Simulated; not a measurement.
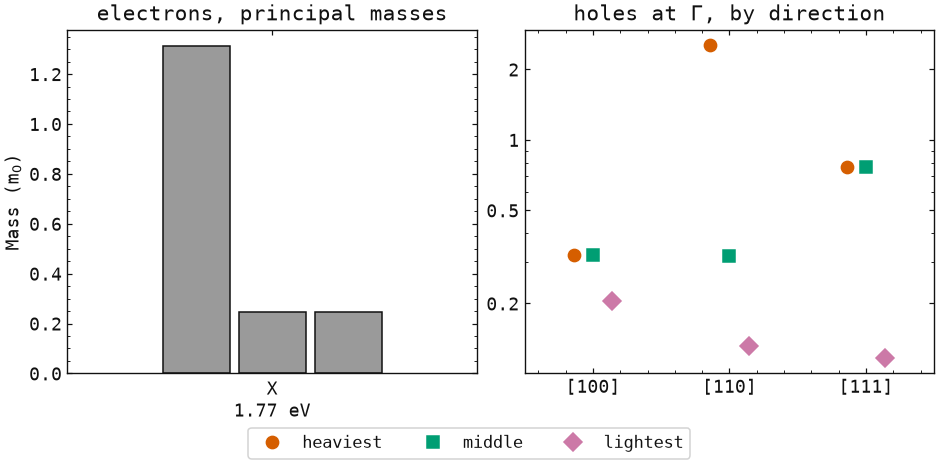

Effective masses at the band extrema of zincblende BeTe, space group F-43m, 2 atoms in the primitive cell (cubic a = 5.540 Å), in units of the free-electron mass, from finite differences of the levels. Left, the three principal masses of each conduction valley, with its energy above the valence top; right, the masses of the bands that meet at the valence top.

Computed with an electronic-structure code: LDA, all-electron LAPW, no spin polarisation, no spin-orbit coupling, 8×8×8 k mesh, fixed occupations.

Question: What are the masses of the lowest valley?

Answer: It lies at X, 1.77 eV above the valence top, with one mass of 1.31 and two of 0.244. Its 3 equivalent valleys give a density-of-states mass N^(2/3) (m1 m2 m3)^(1/3) = 0.89, and averaged over them a conductivity mass 3/(1/m1 + 1/m2 + 1/m3) = 0.335.

Question: How do the hole masses depend on direction?

Answer: Along [100] 0.321, 0.321 and 0.204; along [110] 2.54, 0.321 and 0.131; along [111] 0.768, 0.768 and 0.117.

Spin-orbit coupling is left out, which matters for Te. LDA, GGA and most meta-GGA functionals understate gaps. Without spin-orbit coupling the bands that meet at the top aren't the heavy and light holes of experiment. An understated gap makes light masses too light.

Timing: the run behind this (2 atoms in its input) took 7.8 s of wall time on one thread of Arm Neoverse V1, with a peak memory of 0.23 GiB. The command was `dft run input.yaml --threads 1 --pin off --max-ram 3072MiB --backend cpu --events-out ev --progress --plain --runs-dir out`. The host was shared with other jobs. The program was a development build.
